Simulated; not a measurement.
## Run report: GeH4, geometry relaxation

The run: geometry relaxation of GeH4. Method and program: RKS PBE0-D4/def2-TZVP.

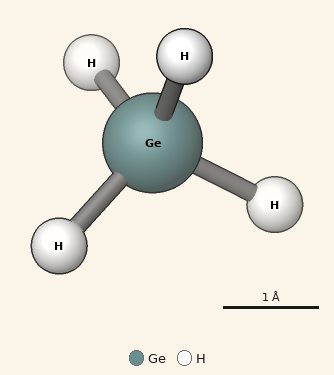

Figure 1. The starting structure (ball-and-stick view, seen at a tilt). Sticks mark near contacts. Bond lengths as drawn: Ge–H 1.53 to 1.54 Å.

The input:
```yaml
crystal:
  periodic: [false, false, false]
  atoms:
    - {symbol: Ge, position_ang: [0.161304, 0.023695, -1.514995]}
    - {symbol: H, position_ang: [0.686288, 0.134785, -2.956043]}
    - {symbol: H, position_ang: [-1.198338, 0.725120, -1.414931]}
    - {symbol: H, position_ang: [1.161801, 0.693481, -0.563810]}
    - {symbol: H, position_ang: [0.011347, -1.457540, -1.145831]}
basis:
  gaussian: {orbitals: def2-TZVP}
hamiltonian: {xc: pbe0, dispersion: d4}
relax: {f_tol: 0.005, max_steps: 200}
```

Hardware: 4 threads of Arm Neoverse V1, 23 GiB of memory available, shared host.

Run as:
```bash
dft run in.yaml --threads 4 --pin off --events-out ev --progress --plain --max-ram 9574MiB
```

Output:
```
Functional definition: PBE0
  name "PBE0"
  cite "Adamo & Barone, J. Chem. Phys. 110, 6158 (1999) doi:10.1063/1.478522"
  cite "Perdew, Burke & Ernzerhof, Phys. Rev. Lett. 77, 3865 (1996) doi:10.1103/PhysRevLett.77.3865"
  parent pbe
  parameter a = 0.25
  parameter kappa = 0.804
  parameter beta = 0.06672455060314922
  exchange = (1 - a)*pbe_x(kappa = kappa, mu = beta*pi^2/3) + a*exact_x
  correlation = pbe_c(beta = beta)
577 factors; their error is unknown
mean field evaluation 1: about -56575.1725 eV, gradient 1.6e1 eV
mean field evaluation 2: about -56575.3087 eV, gradient 1.4e1 eV
mean field evaluation 4: about -56575.4189 eV, gradient 3.0e-1 eV
mean field evaluation 8: about -56575.6932 eV, gradient 1.9e-4 eV
mean field -56575.69323730 eV, -2079.1183780885 hartree, gradient 5.7e-5 eV, S^2 0.000000; 0 other end points of the search recorded, 0 dependent functions left out
the calculation of the forces begins
reference -56575.69326094 eV, -2079.1183789573 hartree; 18, 18 occupied and 54, 54 virtual orbitals, 577 factors
relax step   1: F+E_penalty+E_count = -56575.72849259 eV  Δ(F+E_penalty+E_count) = +0.000e0 eV  max|allowed force component| = 8.655e-2 eV/Å  Δτ_max = 0.0000 Å  (19 SCF iters, accepted)
these checks for a lower state are left out or cut short: starts, cluster_reference, orbital_swaps, neighbouring_geometries, increment
577 factors; their error is unknown
mean field evaluation 16: about -56575.6935 eV, gradient 4.6e-5 eV
mean field -56575.69351491 eV, -2079.1183882905 hartree, gradient 4.6e-5 eV, S^2 0.000000; 0 other end points of the search recorded, 0 dependent functions left out
the calculation of the forces begins
reference -56575.69353855 eV, -2079.1183891592 hartree; 18, 18 occupied and 54, 54 virtual orbitals, 577 factors
relax step   2: F+E_penalty+E_count = -56575.72877025 eV  Δ(F+E_penalty+E_count) = -2.777e-4 eV  max|allowed force component| = 1.556e-2 eV/Å  Δτ_max = 0.0060 Å  (21 SCF iters, accepted)
these checks for a lower state are left out or cut short: starts, cluster_reference, orbital_swaps, neighbouring_geometries, increment
577 factors; their error is unknown
mean field -56575.69351710 eV, -2079.1183883710 hartree, gradient 2.4e-5 eV, S^2 0.000000; 0 other end points of the search recorded, 0 dependent functions left out
the calculation of the forces begins
reference -56575.69354074 eV, -2079.1183892397 hartree; 18, 18 occupied and 54, 54 virtual orbitals, 577 factors
relax step   3: F+E_penalty+E_count = -56575.72877273 eV  Δ(F+E_penalty+E_count) = -2.488e-6 eV  max|allowed force component| = 1.239e-2 eV/Å  Δτ_max = 0.0023 Å  (17 SCF iters, accepted)
these checks for a lower state are left out or cut short: starts, cluster_reference, orbital_swaps, neighbouring_geometries, increment
577 factors; their error is unknown
mean field -56575.69353608 eV, -2079.1183890686 hartree, gradient 1.7e-5 eV, S^2 0.000000; 0 other end points of the search recorded, 0 dependent functions left out
the calculation of the forces begins
reference -56575.69355972 eV, -2079.1183899374 hartree; 18, 18 occupied and 54, 54 virtual orbitals, 577 factors
relax step   4: F+E_penalty+E_count = -56575.72879145 eV  Δ(F+E_penalty+E_count) = -1.871e-5 eV  max|allowed force component| = 8.135e-5 eV/Å  Δτ_max = 0.0007 Å  (16 SCF iters, accepted)
577 factors; their error is unknown
mean field evaluation 32: about -56575.6935 eV, gradient 1.1e-1 eV
```

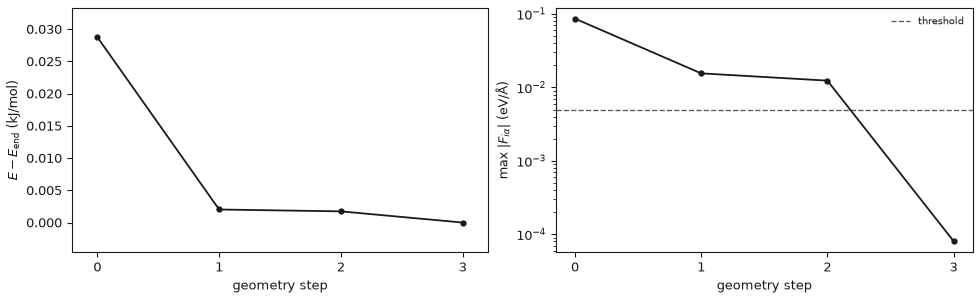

Figure 2. Progress of the relaxation, step by step (the first geometry is step 0 here and step 1 in the log). After 3 geometry steps the energy has fallen by 0.03 kJ/mol. The largest force component goes from 0.087 to under 0.0001 eV/Å. Ge1 moves most after the best rigid fit: 0.005 Å. Largest moves by element: Ge 0.005 Å, H 0.003 Å. (Atoms are counted from 1 in the order of the input.)

```
mean field -56575.69353608 eV, -2079.1183890686 hartree, gradient 1.7e-5 eV, S^2 0.000000; 1 other end points of the search recorded, 0 dependent functions left out
the calculation of the forces begins
reference -56575.69355972 eV, -2079.1183899374 hartree; 18, 18 occupied and 54, 54 virtual orbitals, 577 factors
Total energy: -56575.72881509 eV, -2079.1196855481 hartree
Atom 0 at     0.164481     0.023908    -1.519122 Å, force    -0.000003     0.000000    -0.000007 eV/Å
Atom 1 at     0.685699     0.134936    -2.957947 Å, force     0.000023     0.000005    -0.000066 eV/Å
Atom 2 at    -1.196962     0.723485    -1.412923 Å, force    -0.000072     0.000038     0.000003 eV/Å
Atom 3 at     1.159381     0.693007    -0.561683 Å, force     0.000058     0.000038     0.000052 eV/Å
Atom 4 at     0.009803    -1.455794    -1.143934 Å, force    -0.000007    -0.000081     0.000018 eV/Å
Dipole moment:     0.000000     0.000000    -0.000000 e Å
```

Trajectory as extended XYZ (Å, eV, eV/Å), 4 frames, from step=1 to step=4:
```
5
Properties=species:S:1:pos:R:3:forces:R:3 step=1 energy=-56575.72849
Ge    0.1613    0.0237   -1.5150    0.0627   0.0044  -0.0866
H     0.6863    0.1348   -2.9560   -0.0231  -0.0032   0.0442
H    -1.1983    0.7251   -1.4149   -0.0151   0.0017   0.0144
H     1.1618    0.6935   -0.5638   -0.0135  -0.0021   0.0134
H     0.0113   -1.4575   -1.1458   -0.0110  -0.0007   0.0145
5
Properties=species:S:1:pos:R:3:forces:R:3 step=2 energy=-56575.72877
Ge    0.1650    0.0239   -1.5197    0.0039   0.0002  -0.0057
H     0.6858    0.1351   -2.9596   -0.0035  -0.0012   0.0156
H    -1.1963    0.7228   -1.4122   -0.0064   0.0048  -0.0030
H     1.1586    0.6929   -0.5608    0.0035   0.0005  -0.0040
H     0.0093   -1.4552   -1.1432    0.0024  -0.0043  -0.0028
5
Properties=species:S:1:pos:R:3:forces:R:3 step=3 energy=-56575.72877
Ge    0.1645    0.0239   -1.5191   -0.0001   0.0000   0.0001
H     0.6855    0.1349   -2.9573    0.0043   0.0009  -0.0119
H    -1.1963    0.7231   -1.4130   -0.0114   0.0059   0.0008
H     1.1589    0.6927   -0.5621    0.0084   0.0056   0.0079
H     0.0099   -1.4551   -1.1441   -0.0012  -0.0124   0.0031
5
Properties=species:S:1:pos:R:3:forces:R:3 step=4 energy=-56575.72879
Ge    0.1645    0.0239   -1.5191    0.0000   0.0000   0.0000
H     0.6857    0.1349   -2.9579    0.0000   0.0000  -0.0001
H    -1.1970    0.7235   -1.4129   -0.0001   0.0000   0.0000
H     1.1594    0.6930   -0.5617    0.0001   0.0000   0.0001
H     0.0098   -1.4558   -1.1439    0.0000  -0.0001   0.0000
```

Key numbers:

```json
{"quantity": "outcome", "value": "converged"}
{"quantity": "total energy", "value": "−56575.7288 eV"}
{"quantity": "mean-field energy", "value": "−56575.6936 eV"}
{"quantity": "dispersion energy", "value": "−0.0353 eV"}
{"quantity": "SCF solution under orbital rotations", "value": "stable"}
{"quantity": "largest force (length of the vector) at the end", "value": "under 0.001 eV/Å"}
{"quantity": "dipole moment", "value": "0.00 D"}
{"quantity": "wall time", "value": "1.9 s (CPU time 6.1 s)"}
{"quantity": "peak memory", "value": "0.47 GiB"}
```
